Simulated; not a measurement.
**BNH (quartet): correlated methods under varied settings at scale of all distances = 1.285**

What do other methods and options give for BNH (quartet) at this geometry, and how long do they take?

Program: an electronic-structure code, Gaussian basis. Level of theory: the settings change from run to run. These are calculated values, not measurements.

22 further runs of the same task are left out: 16 that didn't finish, 6 set aside as unsound or not needed.

### Step 1. The system

The geometry derives from a PBE0/def2-TZVP stationary point (not a proven minimum). All distances are scaled together.

3 atoms, charge 0, spin multiplicity 4.

Atoms are counted from 1 here; the program's logs count them from 0.

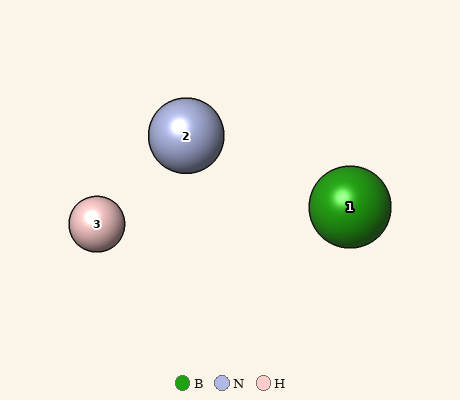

The structure; boron green, nitrogen light blue, hydrogen pink; atoms are numbered from 1 in the order of the file.

### Step 2. CISDT/6-31G

in.yaml reads:

```yaml
crystal:
  periodic: [false, false, false]
  atoms:
    - {symbol: B, position_ang: [0.000000, 0.102481, 1.109951]}
    - {symbol: N, position_ang: [0.000000, -0.151138, -0.755486]}
    - {symbol: H, position_ang: [0.000000, 1.001073, -1.406649]}
basis:
  gaussian: {orbitals: 6-31G}
magnetization: {spin_polarized: false, initial_magnetization: 3}
correlation: {active_space: {ras: {orbitals: [3, 3, 12], electrons: 9, max_holes: 3, max_particles: 3}, fixed_orbitals: true}}
scf: {lower_state_search: off}
output: {forces: true}
```

Run with:

```
$ dft run in.yaml --threads 1 --pin off --events-out ev --progress --plain --max-ram 2393MiB
```

What it wrote:

```text
Functional definition: HF
  name "HF"
  cite "Fock, Z. Phys. 61, 126 (1930) doi:10.1007/BF01340294"
  parent pbe
  exchange = exact_x
  correlation = 0
these checks for a lower state are left out or cut short: starts, cluster_reference, orbital_swaps, neighbouring_geometries, increment
290 factors; integrals over basis functions are off by at most 2.5e-4 eV
mean field evaluation 1: about -2159.5888 eV, gradient 7.6e0 eV
mean field evaluation 2: about -2159.5908 eV, gradient 7.6e0 eV
mean field evaluation 4: about -2160.7226 eV, gradient 2.1e0 eV
mean field evaluation 8: about -2160.7597 eV, gradient 2.2e-1 eV
mean field evaluation 16: about -2160.8909 eV, gradient 2.1e-1 eV
mean field -2160.89330178 eV, -79.4113641344 hartree, gradient 9.2e-7 eV, S^2 3.750000; 0 other end points of the search recorded, 0 dependent functions left out
reference -2160.89330178 eV, -79.4113641344 hartree; 8, 5 occupied and 12, 15 virtual orbitals, 290 factors
state -2165.04202480 eV, -79.5638268932 hartree
the calculation of the forces begins
Total energy: -2165.04202480 eV, -79.5638268932 hartree
Atom 0 at     0.000000     0.102481     1.109951 Å, force     0.000000     0.000882    -2.063031 eV/Å
Atom 1 at     0.000000    -0.151138    -0.755486 Å, force     0.000000     3.138620    -0.166766 eV/Å
Atom 2 at     0.000000     1.001073    -1.406649 Å, force    -0.000000    -3.139502     2.229797 eV/Å
Dipole moment:     0.000000     0.236640    -0.020310 e Å
Checks for a lower state left out: starts, cluster_reference, orbital_swaps, neighbouring_geometries, increment
```

Run time: 6 s. Hardware: 1 thread of Arm Neoverse V1, shared host.

From the report: 123,242 determinants.

### Step 3. CCSDT on UHF/6-31G

in.yaml reads:

```yaml
crystal:
  periodic: [false, false, false]
  atoms:
    - {symbol: B, position_ang: [0.000000, 0.102481, 1.109951]}
    - {symbol: N, position_ang: [0.000000, -0.151138, -0.755486]}
    - {symbol: H, position_ang: [0.000000, 1.001073, -1.406649]}
basis:
  gaussian: {orbitals: 6-31G}
magnetization: {spin_polarized: true, initial_magnetization: 3}
hamiltonian: {pseudopotentials: {relativity: none}}
correlation: {method: ccsdt, electrons: valence, diis_vectors: 2}
```

The command is unchanged.

What it wrote, cut to the lines that bear on the results:

```text
Functional definition: HF
  name "HF"
  cite "Fock, Z. Phys. 61, 126 (1930) doi:10.1007/BF01340294"
  parent pbe
[...]
465 factors; integrals over basis functions are off by at most 1.1e-7 eV
[...]
mean field -2161.30165166 eV, -79.4263707155 hartree, gradient 8.2e-9 eV, S^2 3.921164; 14 other end points of the search recorded, 0 dependent functions left out
determinant -2161.30165166 eV, -79.4263707155 hartree, with singles and doubles -2165.05100784 eV, -79.5641570139 hartree
determinant -2161.30055891 eV, -79.4263305578 hartree, with singles and doubles -2165.07879361 eV, -79.5651781219 hartree
determinant -2161.29610307 eV, -79.4261668088 hartree, with singles and doubles -2164.97201111 eV, -79.5612539377 hartree
determinant -2159.28901648 eV, -79.3524077372 hartree, with singles and doubles -2163.21659234 eV, -79.4967434877 hartree
[...]
determinant -2157.96487191 eV, -79.3037463216 hartree, with singles and doubles -2162.05188235 eV, -79.4539411850 hartree
determinant -2161.30165166 eV, -79.4263707155 hartree, with singles and doubles -2165.08261353 eV, -79.5653185016 hartree
determinant -2161.30055891 eV, -79.4263305578 hartree, with singles and doubles -2165.08368159 eV, -79.5653577518 hartree
determinant -2161.29610307 eV, -79.4261668088 hartree, with singles and doubles -2164.98117634 eV, -79.5615907535 hartree
2 core orbitals not correlated: weight in the atoms' cores, before any rotation towards them, 1.000 or more for the frozen orbitals, at most 0.000 for the correlated occupied ones
reference -2161.30055891 eV, -79.4263305578 hartree; 6, 3 occupied and 12, 15 virtual orbitals, 465 factors
second order -2.75370824 eV of doubles, -0.00000000 eV of singles
cycle   1  -3.18105449 eV  change   -4.3e-1 eV  update   9.0e-2
[...]
cycle  38  -3.91829051 eV  change    2.6e-7 eV  update   8.6e-7
Total energy: -2165.21884942 eV, -79.5703250780 hartree
```

Run time: 3.2 s. Hardware: 1 thread of Arm Neoverse V1, shared host.

From the report: ⟨S²⟩ of the determinant 3.913 (pure quartet: 3.75); correlation -3.9183 eV; T1 0.050; largest double amplitude 0.09.

### Step 4. CCSDT(Q)/B on ROHF/6-31G*

in.yaml reads:

```yaml
crystal:
  periodic: [false, false, false]
  atoms:
    - {symbol: B, position_ang: [0.000000, 0.102481, 1.109951]}
    - {symbol: N, position_ang: [0.000000, -0.151138, -0.755486]}
    - {symbol: H, position_ang: [0.000000, 1.001073, -1.406649]}
basis:
  gaussian: {orbitals: "6-31G*"}
magnetization: {spin_polarized: false, initial_magnetization: 3}
correlation: {method: ccsdt_q_b, electrons: valence}
```

Launched as before.

What it wrote, cut to the lines that bear on the results:

```text
Functional definition: HF
  name "HF"
  cite "Fock, Z. Phys. 61, 126 (1930) doi:10.1007/BF01340294"
  parent pbe
[...]
552 factors; integrals over basis functions are off by at most 1.0e-7 eV
[...]
mean field -2161.33757100 eV, -79.4276907270 hartree, gradient 2.1e-6 eV, S^2 3.750000; 12 other end points of the search recorded, 0 dependent functions left out
[...]
determinant -2161.33757100 eV, -79.4276907270 hartree, with singles and doubles -2167.22726381 eV, -79.6441329455 hartree
determinant -2161.28110752 eV, -79.4256157324 hartree, with singles and doubles -2167.12356786 eV, -79.6403221897 hartree
determinant -2159.55910524 eV, -79.3623333158 hartree, with singles and doubles -2165.19300524 eV, -79.5693753220 hartree
determinant -2159.07822542 eV, -79.3446613084 hartree, with singles and doubles -2164.51460252 eV, -79.5444444821 hartree
determinant -2158.41699071 eV, -79.3203613811 hartree, with singles and doubles -2164.36612848 eV, -79.5389881615 hartree
determinant -2161.33757100 eV, -79.4276907270 hartree, with singles and doubles -2167.23433446 eV, -79.6443927872 hartree
determinant -2161.28110752 eV, -79.4256157324 hartree, with singles and doubles -2167.12823697 eV, -79.6404937764 hartree
2 core orbitals not correlated: weight in the atoms' cores, before any rotation towards them, 1.000 or more for the frozen orbitals, at most 0.000 for the correlated occupied ones
reference -2161.33757100 eV, -79.4276907270 hartree; 6, 3 occupied and 24, 27 virtual orbitals, 552 factors
second order -4.88042248 eV of doubles, -0.12946787 eV of singles
cycle   1  -5.41383303 eV  change   -4.0e-1 eV  update   9.2e-2
[...]
cycle  25  -6.16316475 eV  change   -6.4e-8 eV  update   1.0e-6
perturbative correction -0.02260552 eV, -0.0008307375 hartree
Total energy: -2167.52334127 eV, -79.6550135915 hartree
```

It took 14 s on 1 thread of Arm Neoverse V1, shared host.

From the report: correlation -6.1858 eV; T1 0.062; largest double amplitude 0.09.

### Step 5. CCSDT(Q)/B on UHF/6-31G

in.yaml reads:

```yaml
crystal:
  periodic: [false, false, false]
  atoms:
    - {symbol: B, position_ang: [0.000000, 0.102481, 1.109951]}
    - {symbol: N, position_ang: [0.000000, -0.151138, -0.755486]}
    - {symbol: H, position_ang: [0.000000, 1.001073, -1.406649]}
basis:
  gaussian: {orbitals: 6-31G}
magnetization: {spin_polarized: true, initial_magnetization: 3}
correlation: {method: ccsdt_q_b, electrons: all}
```

Launched as before.

What it wrote, cut to the lines that bear on the results:

```text
Functional definition: HF
  name "HF"
  cite "Fock, Z. Phys. 61, 126 (1930) doi:10.1007/BF01340294"
  parent pbe
[...]
465 factors; integrals over basis functions are off by at most 1.1e-7 eV
[...]
mean field -2161.30165166 eV, -79.4263707155 hartree, gradient 8.2e-9 eV, S^2 3.921164; 14 other end points of the search recorded, 0 dependent functions left out
determinant -2161.30165166 eV, -79.4263707155 hartree, with singles and doubles -2165.10375053 eV, -79.5660952719 hartree
determinant -2161.30055891 eV, -79.4263305578 hartree, with singles and doubles -2165.13156128 eV, -79.5671172980 hartree
determinant -2161.29610307 eV, -79.4261668088 hartree, with singles and doubles -2165.02468682 eV, -79.5631897341 hartree
determinant -2159.28901648 eV, -79.3524077372 hartree, with singles and doubles -2163.26879067 eV, -79.4986617410 hartree
[...]
determinant -2158.54532476 eV, -79.3250775704 hartree, with singles and doubles -2162.29658964 eV, -79.4629340120 hartree
determinant -2157.96487191 eV, -79.3037463216 hartree, with singles and doubles -2162.10460560 eV, -79.4558787285 hartree
determinant -2161.30165166 eV, -79.4263707155 hartree, with singles and doubles -2165.13544606 eV, -79.5672600613 hartree
determinant -2161.30055891 eV, -79.4263305578 hartree, with singles and doubles -2165.13650846 eV, -79.5672991037 hartree
determinant -2161.29610307 eV, -79.4261668088 hartree, with singles and doubles -2165.03388648 eV, -79.5635278155 hartree
reference -2161.30055891 eV, -79.4263305578 hartree; 8, 5 occupied and 12, 15 virtual orbitals, 465 factors
second order -2.81099256 eV of doubles, -0.00000000 eV of singles
cycle   1  -3.23628489 eV  change   -4.3e-1 eV  update   9.0e-2
[...]
cycle  23  -3.97254853 eV  change    2.7e-7 eV  update   1.4e-6
perturbative correction -0.01378646 eV, -0.0005066432 hartree
Total energy: -2165.28689390 eV, -79.5728256668 hartree
```

Run time: 7.5 s. Hardware: 1 thread of Arm Neoverse V1, shared host.

From the report: ⟨S²⟩ of the determinant 3.913 (pure quartet: 3.75); correlation -3.9863 eV; T1 0.041; largest double amplitude 0.09.

### Step 6. CCSDT(Q)/def2-SVP

in.yaml, as its differences from that of step 5:

```diff
@@ -7,4 +7,6 @@
 basis:
-  gaussian: {orbitals: 6-31G}
+  gaussian: {orbitals: def2-SVP}
 magnetization: {spin_polarized: true, initial_magnetization: 3}
-correlation: {method: ccsdt_q_b, electrons: all}
+hamiltonian: {xc: {name: PBE0}}
+correlation: {method: ccsdt_q, electrons: outside_noble_gas}
+scf: {lower_state_search: off}
```

Same command.

What it wrote, cut to the lines that bear on the results:

```text
Functional definition: PBE0
  name "PBE0"
  cite "Adamo & Barone, J. Chem. Phys. 110, 6158 (1999) doi:10.1063/1.478522"
  cite "Perdew, Burke & Ernzerhof, Phys. Rev. Lett. 77, 3865 (1996) doi:10.1103/PhysRevLett.77.3865"
  parent pbe
[...]
599 factors; integrals over basis functions are off by at most 1.6e-7 eV
[...]
mean field -2169.09026163 eV, -79.7125968527 hartree, gradient 9.3e-7 eV, S^2 3.769101; 0 other end points of the search recorded, 0 dependent functions left out
2 core orbitals not correlated: weight in the atoms' cores, before any rotation towards them, 1.000 or more for the frozen orbitals, at most 0.000 for the correlated occupied ones
reference -2159.64317898 eV, -79.3654229690 hartree; 6, 3 occupied and 25, 28 virtual orbitals, 599 factors
second order -5.16620775 eV of doubles, -0.20083330 eV of singles
cycle   1  -5.55421758 eV  change   -1.9e-1 eV  update   9.0e-2
[...]
cycle  24  -6.18375842 eV  change   -5.2e-7 eV  update   9.4e-7
perturbative correction -0.02330441 eV, -0.0008564212 hartree
Total energy: -2165.85024181 eV, -79.5935283206 hartree
Checks for a lower state left out: stability, starts, cluster_reference, orbital_swaps, neighbouring_geometries, increment
```

It took 11 s on 1 thread of Arm Neoverse V1, shared host.

From the report: ⟨S²⟩ of the determinant 3.769 (pure quartet: 3.75); correlation -6.2071 eV; T1 0.009; largest double amplitude 0.08. The orbitals are Kohn-Sham ones, so correlation energy and T1 don't compare with those on Hartree-Fock orbitals.

(Part 1 of 2 ends here.)
